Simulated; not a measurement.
# ZnSe: band gap under strain

Stilleite (ZnSe), cubic, space group F4̄3m (No. 216); a = 5.732 Å. The crystal was stretched or squeezed along [100] and left free in the directions perpendicular to that; bands by Quantum ESPRESSO with PBE and spin–orbit coupling. The gap is that between the band edges, searched over the whole zone.

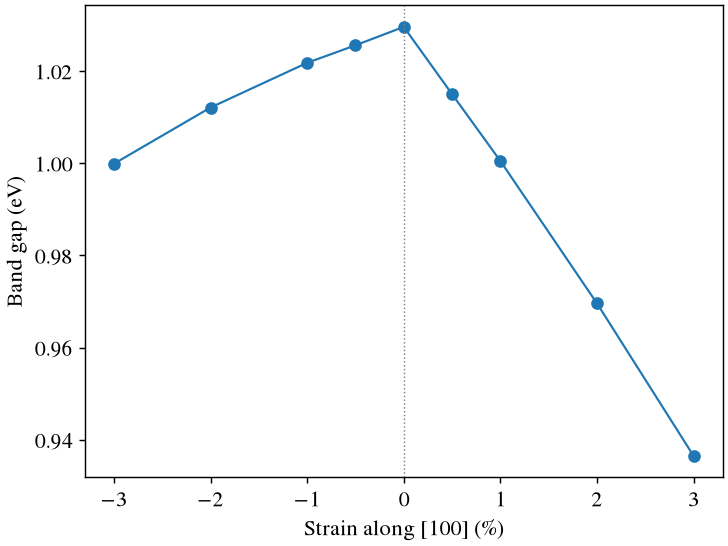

The gap is 1.03 eV without strain. At 0.5 % of compression it narrows by 4 meV, at 0.5 % of stretching it narrows by 15 meV. The two slopes differ since strain splits band edges that are degenerate in the cubic crystal. The gap itself is probably too small, as PBE gaps mostly are.

Values given without a source come from calculations.

Wall times in the study that this comes from, which may hold more runs than are used here (Quantum ESPRESSO's pw.x, PBE, spin-orbit, ZnSe, 2 atoms, cutoff 86 Ry), all on 4 MPI ranks of Arm Neoverse V2, shared host:

| run | k-mesh | dense mesh | runs | wall time |
| --- | --- | --- | --- | --- |
| SCF | 6×6×6 | – | 20 | 22 to 76 s each |
| cell relaxation | 6×6×6 | – | 1 | 2.2 min |
| states at fixed density | 12×12×12 | 12×12×12 | 1 | 67 s |
| bands at fixed density | – | – | 18 | 53 s to 1.7 min each |
| states at fixed density | 8×8×8 | 8×8×8 | 8 | 86 to 89 s each |

Each time is that of one step. Some steps read the files of earlier runs, which need not all be listed here.

[This study's Quantum ESPRESSO runs used version 7.5.]
